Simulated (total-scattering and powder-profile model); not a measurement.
# Reading crystallite size from peak widths: CsPH₂O₄

CsPH₂O₄ (space group P2₁, No. 4), a = 4.883 Å, b = 6.372 Å, c = 7.906 Å and β = 107.7°. The lines were simulated for Co Kα₁ and Kα₂ radiation with everything equal but the crystallites: large ones, ones of 30 nm and 12 nm, and ones with a microstrain of 0.4 %. The left panel shows the shape that the simulation gives one line, without its neighbours; the right one shows the widths of all lines. All widths are those of the Kα₁ line alone; the Kα₂ line beside it widens the peak that is measured.

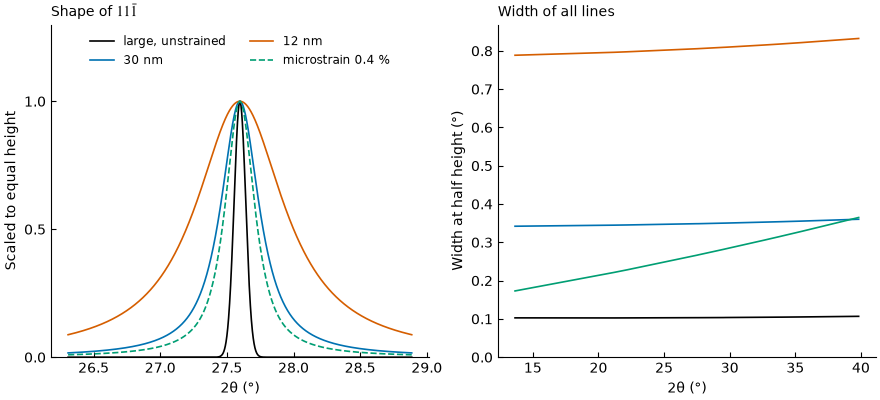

(111̄) at 27.6° is 0.103° wide for large, unstrained crystallites, which is the instrument's share, and 0.806° for crystallites of 12 nm. Scherrer's formula D = 0.9λ/(β cos θ), with the difference of 0.703° as β, gives 13.5 nm against the 12 nm put in; the two widths don't simply add, since the instrument's part is Gaussian and that of the size Lorentzian. Microstrain, a spread of the lattice constants, broadens lines by 4ε tan θ and so acts most at high angles (0.173° to 0.365° wide over this range at 0.4 %), while the size broadens them by 1/cos θ, nearly evenly at low angles. That difference tells the two apart.

Measured cost of a run of the study that this comes from (pymatgen, X-ray powder pattern, CsPH2O4): 1.5 s on 1 thread of Intel Xeon 6975P-C (Granite Rapids), shared host.
